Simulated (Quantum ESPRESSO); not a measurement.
# How the atoms of ZrO₂ vibrate

ZrO₂ in the tetragonal space group P4₂/nmc. Drawn are three of the zone-centre modes. The arrows give direction and relative size of each atom's displacement. Modes computed with LDA in Quantum ESPRESSO (a plane-wave cutoff of 1143 eV and 8 × 8 × 4 k-points), at the computed lattice constants.

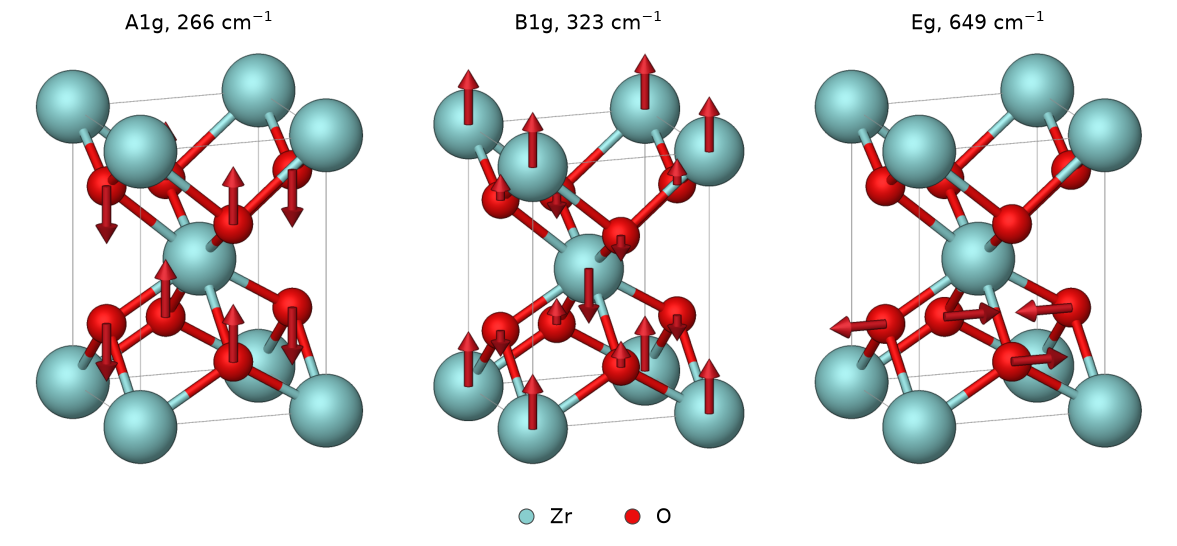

- The A1g mode at 266 cm⁻¹: only O atoms move. It is seen in Raman scattering.
- The B1g mode at 323 cm⁻¹: Zr has 93 % of the kinetic energy. It is seen in Raman scattering.
- The Eg mode at 649 cm⁻¹ is twofold, so the motion can also point elsewhere; in it O has 98 % of the kinetic energy. It is seen in Raman scattering.

Pure ZrO₂ takes this form only at high temperature.

Wall times in the study that this comes from, which may hold more runs than are used here (LDA, ZrO2, 6 atoms, k-mesh 8×8×4, cutoff 84 Ry), on shared hosts:

| program | run | hardware | wall time |
| --- | --- | --- | --- |
| Quantum ESPRESSO's pw.x | SCF | 8 MPI ranks of Arm Neoverse V2 | 26 s |
| Quantum ESPRESSO's ph.x | phonons by linear response | 8 MPI ranks of Arm Neoverse V2 | 29 min |
| Quantum ESPRESSO's dynmat.x | zone-centre modes, IR and Raman | 1 thread of Arm Neoverse V2 | 0.46 s |

Each time is that of one step. Some steps read the files of earlier runs, which need not all be listed here.

[This study's Quantum ESPRESSO runs used a patched development version (8.0dev).]
